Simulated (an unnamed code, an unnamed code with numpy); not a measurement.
# CuCl: photoexcited carriers and the lattice, part 2 of 2

Aim: how do the phonons, stress and gap of CuCl respond when electrons are lifted over the gap? The cell was relaxed beforehand at this level; its volume lies 13.0 % under that of the starting entry.

unnamed code; DFT PBEsol, scalar-relativistic, plane waves, PAW.

So far, gap on the ground-state mesh (eV): step 2 (tighter thresholds) 0.597; step 3 (self-consistent run, excited electrons 0 e/cell) 0.597. The relaxed cell has a = 3.716, c = 6.184 Å (conventional setting).

### Step 4. Phonons, excited electrons 0 e/cell

The force constants come from forces on displaced atoms.

input.yaml reads:

```yaml
crystal:
  lattice:
    - [3.7164885611, 0.0, 0.0]
    - [-1.8582442805, 3.2185735068, 0.0]
    - [0.0, 0.0, 6.184280687]
  atoms:
    - { symbol: Cu, position: [0.3333333333, 0.6666666667, 0.0087431501] }
    - { symbol: Cu, position: [0.6666666667, 0.3333333333, 0.5087431501] }
    - { symbol: Cl, position: [0.3333333333, 0.6666666667, 0.3762568499] }
    - { symbol: Cl, position: [0.6666666667, 0.3333333333, 0.8762568499] }
kpoints:
  mp_grid: { grid: [12, 12, 6] }
hamiltonian:
  xc: pbesol
scf:
  occupations: { method: fermi_dirac, width: 0.1 }
  n_extra_bands: 10
output:
  eigenvalues: true
phonons:
  method: fd
  supercell: [1, 1, 1]
```

Run with:

```bash
> dft run input.yaml --threads 4 --pin off --max-ram 8192MiB --backend cpu --events-out ev --progress --plain --runs-dir out
```

Numbers of over 12 decimals in the logs are rounded to 6 here.

The log of the run:

```text
[...]
Crystal: 4 atoms, lattice volume = 73.975 Å³
Basis set: ecut = 420 eV, 1425 PW (Γ), exchange–correlation on 50×50×90 points (8 copies of the dense FFT grid, shifted against one another)
Bands: 36, of which v1, the nominal top of the filled ones, is band 26 counted from 1 (25 counted from 0)
Symmetry: 12 space group operations
k-points: 76 of 864 (time reversal used)
[...]
SCF iter   1: F=—  HF=-15300.648692 eV  |F-HF|=—  |Δ(HF+E_count)|=         —  Δρ=1.28e-2  dr2=7.53e-2  ethr=1.77e-3  ⟨swp⟩=6.4  Hψ=11970  notcnv=0  defer=77
[...]
SCF iter  11: F=-15300.628829 eV  HF=-15300.628829 eV  |F-HF|=3.64e-12  |Δ(HF+E_count)|=  9.09e-11  Δρ=6.17e-8  dr2=3.52e-12  ethr=1.00e-12  ⟨swp⟩=8.8  Hψ=11032  notcnv=0
SCF 1 converged in 11 iterations: F = -15300.628829 eV  dr2 = 3.52e-12
[...]
Symmetry: 2 space group operations
k-points: 242 of 864 (time reversal used)
[...]
SCF iter   1: F=—  HF=-15300.628820 eV  |F-HF|=—  |Δ(HF+E_count)|=         —  Δρ=1.59e-4  dr2=1.32e-5  ethr=8.98e-9  ⟨swp⟩=3.0  Hψ=37361  notcnv=0  defer=237
eigensolver tolerance schedule calibrated: the retry pair's looser diagonalisation under-reported the residual by θ = 0.65 (0.12/decade); ethr = c·dr2/N_el runs at the constant in force after the calibration composes with the one it found (an armed cap, an earlier calibration), c = 7.3e-2
[...]
SCF iter   2: F=—  HF=-15300.628821 eV  |F-HF|=—  |Δ(HF+E_count)|=   1.48e-6  Δρ=8.49e-5  dr2=3.87e-6  ethr=8.98e-9  ⟨swp⟩=2.2  Hψ=11322  notcnv=0  defer=237
[...]
SCF iter   9: F=-15300.628820 eV  HF=-15300.628820 eV  |F-HF|=3.64e-12  |Δ(HF+E_count)|=  2.18e-11  Δρ=8.47e-8  dr2=4.88e-12  ethr=1.00e-12  ⟨swp⟩=5.0  Hψ=32659  notcnv=0
SCF 2 converged in 9 iterations: F = -15300.628820 eV  dr2 = 4.88e-12
[...]
SCF iter   7: F=-15300.628820 eV  HF=-15300.628820 eV  |F-HF|=9.09e-12  |Δ(HF+E_count)|=    0.00e0  Δρ=1.71e-8  dr2=2.13e-13  ethr=1.00e-12  ⟨swp⟩=4.0  Hψ=33014  notcnv=0
SCF 3 converged in 7 iterations: F = -15300.628820 eV  dr2 = 2.13e-13
[...]
SCF iter   9: F=-15300.628816 eV  HF=-15300.628816 eV  |F-HF|=5.46e-12  |Δ(HF+E_count)|=  3.09e-11  Δρ=9.68e-8  dr2=4.68e-12  ethr=1.00e-12  ⟨swp⟩=4.1  Hψ=34807  notcnv=0
SCF 4 converged in 9 iterations: F = -15300.628816 eV  dr2 = 4.68e-12
[...]
SCF iter   5: F=-15300.628816 eV  HF=-15300.628816 eV  |F-HF|=1.82e-12  |Δ(HF+E_count)|=  3.64e-12  Δρ=1.13e-7  dr2=4.02e-12  ethr=1.00e-12  ⟨swp⟩=5.0  Hψ=31410  notcnv=0
SCF 5 converged in 5 iterations: F = -15300.628816 eV  dr2 = 4.02e-12
SCF converged after 11 iterations
Free energy (F): -15300.628829 eV
[...]
Internal energy: -15300.627974 eV  (E = F + TS)
E sigma→0 (E₀):  -15300.628401 eV
Entropy (-TS):   -0.000855 eV (-0.214 meV/atom)
Fermi energy:    8.656757 eV
[...]
--- Forces (eV/Å), atoms counted from 1 ---
  atom   1  Cu     0.00000000    -0.00000000    -0.00022848
  atom   2  Cu    -0.00000000     0.00000000    -0.00022848
  atom   3  Cl    -0.00000000     0.00000000     0.00022845
  atom   4  Cl     0.00000000    -0.00000000     0.00022845
  max |Σ_I F_I| component: 6.41e-8 eV/Å
--- Band table (eV; the first three rows and the last of 76) ---
  k-point 0: bands = [... 22 lower, 7.4728, 8.1028, 8.1656, 8.1656, 8.7628, 11.0555, 14.7168, 14.8237, ... 6 higher]
  k-point 1: bands = [... 22 lower, 7.5104, 7.8513, 8.1124, 8.1124, 9.1753, 11.0306, 14.5029, 14.8457, ... 6 higher]
  k-point 2: bands = [... 22 lower, 7.6215, 7.6215, 7.9712, 7.9712, 9.8948, 10.9071, 14.1264, 14.3750, ... 6 higher]
  k-point 75: bands = [... 22 lower, 6.8308, 6.8308, 7.2263, 7.2263, 12.6100, 12.6100, 13.6704, 13.6704, ... 6 higher]
--- Phonons: 4 displaced members + reference (amplitude 0.0025 Å, Σ member SCF iterations 30) ---
  symmetry images taken by strict's conditions (phonons.symmetry_images: auto; settled by no image being taken that strict refuses)
  ASR residual: 1.374e-4 → 0.000e0 eV/Å²; symmetrization residual: 2.011e-4 eV/Å²
  largest component of a force at the reference: 2.3e-4 eV/Å
  ASR residual per site (eV/Å²): 1.37e-4 1.37e-4 6.75e-5 6.75e-5
  Γ frequencies (cm⁻¹): 0.00 0.00 0.00 36.48 36.48 120.55 166.61 166.61 184.24 195.89 195.89 273.98
  density of states and harmonic sums: on the 19×19×10 q-mesh, interpolated from the force constants of a 1×1×1 supercell (no non-analytic term)
  largest difference from the sums on the solved wave vectors: F 4.94e-1 eV, S 7.52e-4 and C_V 2.58e-4 eV/K
  zero-point energy: 0.099928 eV/cell   skipped modes (ω ≤ 0): 3   left out of the sums: 6.93e-5 of the cell's modes: C_V's classical limit lies that fraction below 3 k_B per atom; for a crystal, a wire or a layer, F and S can be off by more, and a phonons.interpolated_qmesh denser along its periods is the remedy for the sampling
```

Run time: 60 s. Hardware: 4 threads of Arm Neoverse V1, shared host; peak memory 0.75 GiB.

This step gave:

* point group: 6mm

### Step 5. Self-consistent run, excited carriers

Edit input.yaml of step 4 so:

```diff
@@ -15,8 +15,8 @@
 scf:
-  occupations: { method: fermi_dirac, width: 0.1 }
+  occupations: { method: fermi_dirac, width: 0.1, conduction_electrons: 0.04 }
   n_extra_bands: 10
 output:
+  forces: true
+  stress: true
   eigenvalues: true
-phonons:
-  method: fd
-  supercell: [1, 1, 1]
+  populations: true
```

The log of the run:

```text
[...]
Crystal: 4 atoms, lattice volume = 73.975 Å³
Basis set: ecut = 420 eV, 1425 PW (Γ), exchange–correlation on 50×50×90 points (8 copies of the dense FFT grid, shifted against one another)
Bands: 37, of which v1, the nominal top of the filled ones, is band 26 counted from 1 (25 counted from 0)
Symmetry: 12 space group operations
[...]
k-points: 76 of 864 (time reversal used)
[...]
k-point 2: bands = [... 22 lower, 7.5825, 7.5825, 7.9326, 7.9326, 9.8856, 10.8982, 14.1190, 14.3659, ... 7 higher]
  k-point 75: bands = [... 22 lower, 6.7885, 6.7885, 7.1846, 7.1846, 12.5987, 12.5987, 13.6581, 13.6581, ... 7 higher]
--- Löwdin populations: 4 sites ---
  site symbol       q [e]
     0     Cu     18.4044
     1     Cu     18.4044
     2     Cl      7.4148
     3     Cl      7.4148
  spilling = 0.006952 (of n_electrons = 52.000000)
[key lines of the parts left out:]
SCF converged after 10 iterations
Free energy (F): -15300.594821 eV
Fermi energy:    8.828801 (holes 8.214492, electrons 9.443110) eV
P = ⅓ Tr σ = 0.2480 GPa (2.480 kbar)
```

The job ended after 7.2 s (4 threads; peak memory 0.45 GiB; 28 s of CPU time).

### Step 6. Phonons, excited electrons 0.04 e/cell

Edit input.yaml of step 5 so:

```diff
@@ -18,5 +18,5 @@
 output:
-  forces: true
-  stress: true
   eigenvalues: true
-  populations: true
+phonons:
+  method: fd
+  supercell: [1, 1, 1]
```

The log of the run:

```text
[...]
Crystal: 4 atoms, lattice volume = 73.975 Å³
Basis set: ecut = 420 eV, 1425 PW (Γ), exchange–correlation on 50×50×90 points (8 copies of the dense FFT grid, shifted against one another)
Bands: 37, of which v1, the nominal top of the filled ones, is band 26 counted from 1 (25 counted from 0)
Symmetry: 12 space group operations
k-points: 76 of 864 (time reversal used)
[...]
k-point 2: bands = [... 22 lower, 7.5825, 7.5825, 7.9325, 7.9325, 9.8856, 10.8982, 14.1190, 14.3659, ... 7 higher]
  k-point 75: bands = [... 22 lower, 6.7884, 6.7884, 7.1845, 7.1845, 12.5987, 12.5987, 13.6581, 13.6581, ... 7 higher]
[...]
ASR residual: 1.633e-4 → 0.000e0 eV/Å²; symmetrization residual: 1.759e-4 eV/Å²
  largest component of a force at the reference: 6.9e-3 eV/Å
  ASR residual per site (eV/Å²): 1.45e-4 1.45e-4 1.63e-4 1.63e-4
[...]
[key lines of the parts left out:]
SCF converged after 12 iterations
Free energy (F): -15300.594821 eV
Fermi energy:    8.828745 (holes 8.214414, electrons 9.443076) eV
```

Wall time 57 s (4 threads); peak memory 0.76 GiB.

### Step 7. Self-consistent run, excited carriers

Edit input.yaml of step 6 so:

```diff
@@ -15,8 +15,8 @@
 scf:
-  occupations: { method: fermi_dirac, width: 0.1, conduction_electrons: 0.04 }
+  occupations: { method: fermi_dirac, width: 0.1, conduction_electrons: 0.16 }
   n_extra_bands: 10
 output:
+  forces: true
+  stress: true
   eigenvalues: true
-phonons:
-  method: fd
-  supercell: [1, 1, 1]
+  populations: true
```

The log of the run:

```text
[...]
Crystal: 4 atoms, lattice volume = 73.975 Å³
Basis set: ecut = 420 eV, 1425 PW (Γ), exchange–correlation on 50×50×90 points (8 copies of the dense FFT grid, shifted against one another)
Bands: 37, of which v1, the nominal top of the filled ones, is band 26 counted from 1 (25 counted from 0)
Symmetry: 12 space group operations
[...]
k-points: 76 of 864 (time reversal used)
[...]
k-point 2: bands = [... 22 lower, 7.4625, 7.4625, 7.8136, 7.8136, 9.8593, 10.8720, 14.0970, 14.3404, ... 7 higher]
  k-point 75: bands = [... 22 lower, 6.6554, 6.6554, 7.0545, 7.0545, 12.5647, 12.5647, 13.6233, 13.6233, ... 7 higher]
--- Löwdin populations: 4 sites ---
  site symbol       q [e]
     0     Cu     18.4094
     1     Cu     18.4094
     2     Cl      7.4140
     3     Cl      7.4140
  spilling = 0.006793 (of n_electrons = 52.000000)
[key lines of the parts left out:]
SCF converged after 9 iterations
Free energy (F): -15300.382115 eV
Fermi energy:    9.022476 (holes 7.924936, electrons 10.120015) eV
P = ⅓ Tr σ = 1.0999 GPa (10.999 kbar)
```

The job ended after 6.6 s (4 threads; peak memory 0.45 GiB; 25 s of CPU time).

### Step 8. Phonons, excited electrons 0.16 e/cell

Edit input.yaml of step 7 so:

```diff
@@ -18,5 +18,5 @@
 output:
-  forces: true
-  stress: true
   eigenvalues: true
-  populations: true
+phonons:
+  method: fd
+  supercell: [1, 1, 1]
```

The log of the run:

```text
[...]
Crystal: 4 atoms, lattice volume = 73.975 Å³
Basis set: ecut = 420 eV, 1425 PW (Γ), exchange–correlation on 50×50×90 points (8 copies of the dense FFT grid, shifted against one another)
Bands: 37, of which v1, the nominal top of the filled ones, is band 26 counted from 1 (25 counted from 0)
Symmetry: 12 space group operations
k-points: 76 of 864 (time reversal used)
[...]
k-point 2: bands = [... 22 lower, 7.4625, 7.4625, 7.8135, 7.8135, 9.8593, 10.8720, 14.0970, 14.3404, ... 7 higher]
  k-point 75: bands = [... 22 lower, 6.6553, 6.6553, 7.0545, 7.0545, 12.5647, 12.5647, 13.6233, 13.6233, ... 7 higher]
[...]
ASR residual: 1.171e-4 → 0.000e0 eV/Å²; symmetrization residual: 4.143e-4 eV/Å²
  largest component of a force at the reference: 1.9e-2 eV/Å
  ASR residual per site (eV/Å²): 1.17e-4 1.17e-4 1.17e-4 1.17e-4
[...]
[key lines of the parts left out:]
SCF converged after 10 iterations
Free energy (F): -15300.382115 eV
Fermi energy:    9.022468 (holes 7.924929, electrons 10.120007) eV
```

It took 57 s on 4 threads; peak memory 0.78 GiB.

### Step 9. Self-consistent run, excited carriers

Edit input.yaml of step 8 so:

```diff
@@ -15,8 +15,8 @@
 scf:
-  occupations: { method: fermi_dirac, width: 0.1, conduction_electrons: 0.16 }
+  occupations: { method: fermi_dirac, width: 0.1, conduction_electrons: 0.4 }
   n_extra_bands: 10
 output:
+  forces: true
+  stress: true
   eigenvalues: true
-phonons:
-  method: fd
-  supercell: [1, 1, 1]
+  populations: true
```

The log of the run:

```text
[...]
Crystal: 4 atoms, lattice volume = 73.975 Å³
Basis set: ecut = 420 eV, 1425 PW (Γ), exchange–correlation on 50×50×90 points (8 copies of the dense FFT grid, shifted against one another)
Bands: 37, of which v1, the nominal top of the filled ones, is band 26 counted from 1 (25 counted from 0)
Symmetry: 12 space group operations
[...]
k-points: 76 of 864 (time reversal used)
[...]
k-point 2: bands = [... 22 lower, 7.2276, 7.2276, 7.5806, 7.5806, 9.8111, 10.8223, 14.0544, 14.2946, ... 7 higher]
  k-point 75: bands = [... 22 lower, 6.3890, 6.3890, 6.7977, 6.7977, 12.4988, 12.4988, 13.5626, 13.5626, ... 7 higher]
--- Löwdin populations: 4 sites ---
  site symbol       q [e]
     0     Cu     18.4190
     1     Cu     18.4190
     2     Cl      7.4064
     3     Cl      7.4064
  spilling = 0.006715 (of n_electrons = 52.000000)
[key lines of the parts left out:]
SCF converged after 9 iterations
Free energy (F): -15299.727147 eV
Fermi energy:    9.132743 (holes 7.541070, electrons 10.724415) eV
P = ⅓ Tr σ = 2.9173 GPa (29.173 kbar)
```

It took 6.8 s on 4 threads; peak memory 0.44 GiB; 26 s of CPU time.

### Step 10. Phonons, excited electrons 0.4 e/cell

Edit input.yaml of step 9 so:

```diff
@@ -18,5 +18,5 @@
 output:
-  forces: true
-  stress: true
   eigenvalues: true
-  populations: true
+phonons:
+  method: fd
+  supercell: [1, 1, 1]
```

The log of the run:

```text
[...]
Crystal: 4 atoms, lattice volume = 73.975 Å³
Basis set: ecut = 420 eV, 1425 PW (Γ), exchange–correlation on 50×50×90 points (8 copies of the dense FFT grid, shifted against one another)
Bands: 37, of which v1, the nominal top of the filled ones, is band 26 counted from 1 (25 counted from 0)
Symmetry: 12 space group operations
k-points: 76 of 864 (time reversal used)
[...]
k-point 2: bands = [... 22 lower, 7.2278, 7.2278, 7.5808, 7.5808, 9.8111, 10.8224, 14.0545, 14.2947, ... 7 higher]
  k-point 75: bands = [... 22 lower, 6.3892, 6.3892, 6.7979, 6.7979, 12.4988, 12.4988, 13.5626, 13.5626, ... 7 higher]
[...]
ASR residual: 7.086e-5 → 0.000e0 eV/Å²; symmetrization residual: 3.008e-4 eV/Å²
  largest component of a force at the reference: 2.9e-2 eV/Å
  ASR residual per site (eV/Å²): 7.09e-5 7.09e-5 4.11e-5 4.11e-5
[...]
[key lines of the parts left out:]
SCF converged after 11 iterations
Free energy (F): -15299.727147 eV
Fermi energy:    9.132855 (holes 7.541249, electrons 10.724460) eV
```

Elapsed: 60 s, on 4 threads; peak memory 0.77 GiB.

### Step 11. The series

This step: DFT PBEsol, scalar-relativistic, plane waves, PAW (unnamed code with numpy post-processing).

At the cell of the ground state; adiabatic phonons, no LO-TO term. Series, by row:

```tsv
x electrons a cell held in the conduction bands (e/cell)	carriers (cm^-3)	pressure change (GPa)	gap between the band sets (eV)	Fermi level - valence top (eV)	largest force component (eV/Å)	highest Γ mode (cm⁻¹)	lowest optical Γ mode (cm⁻¹)	lowest mode off Γ (cm⁻¹)
0	0	0.004	0.5972	-	2.00e-4	274	36.5	-
0.04	5.41e20	0.248	0.6266	-	0.0069	272.3	36.3	-
0.16	2.16e21	1.1	0.7192	-	0.0189	265.4	35.2	-
0.4	5.41e21	2.917	0.9044	-	0.0289	242.9	30.9	-
```

Table of frequency by x electrons a cell held in the conduction bands:

```tsv
x electrons a cell held in the conduction bands (e/cell)	highest Γ mode (cm⁻¹)	lowest optical Γ mode (cm⁻¹)
0.000	274	36.5
0.040	272	36.3
0.160	265	35.2
0.400	243	30.9
```

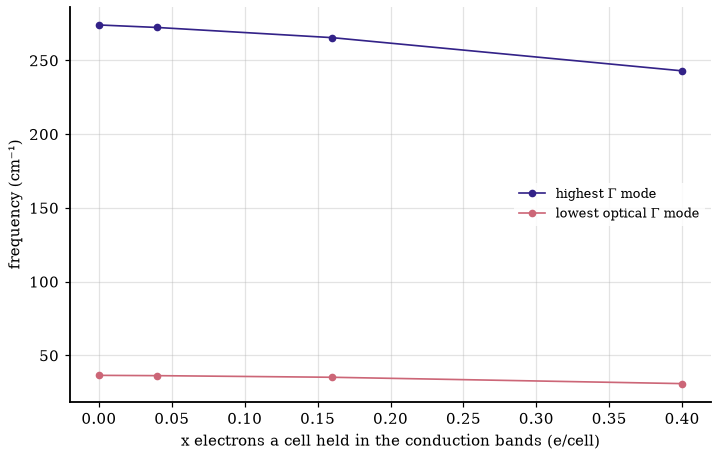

Frequency, plotted against x electrons a cell held in the conduction bands.

### Step 12. Results

```yaml
x_electrons_a_cell_held_in_the_conduction_bands_e_cell_first_and_last: 0 and 0.4
carriers_cm_minus_3_first_and_last: 0 and 5.41e21
pressure_change_gpa_first_and_last: 0.004 and 2.917
gap_between_the_band_sets_ev_first_and_last: 0.5972 and 0.9044
largest_force_component_ev_a_first_and_last: 2.00e-4 and 0.0289
highest_gamma_mode_cm_minus1_first_and_last: 274 and 242.9
lowest_optical_gamma_mode_cm_minus1_first_and_last: 36.5 and 30.9
```

**Reading.** With 0.4 excited electrons a cell the highest zone-centre frequency falls by 11.4 %. The highest zone-centre frequency goes from 274 to 243 cm⁻¹ at the last point. At the last point the carriers raise the mean pressure on the clamped cell by 2.9 GPa. Frequencies are ranked by size, not followed by pattern, so where modes cross a single mode can soften far more than these figures show. In the members of the series only the zone centre was solved for the phonons. The ions stay at their ground-state places. The gap column is the Kohn–Sham value and leaves out the change in screened exchange among the carriers. Electrons and holes keep separate Fermi levels, as after a light pulse and before recombination.

[Launcher and loader lines and one remark on files are left out of these logs.]

[Logs are printed without paths, hosts, clocks, repeated set-up lines and the standing remarks that a program may print on its own settings, such as how far it seeks lower states.]

[Hosts, paths, dates, database ids (printed as entryN), source tags and the programs' standing remarks are cut or masked in the printed files.]
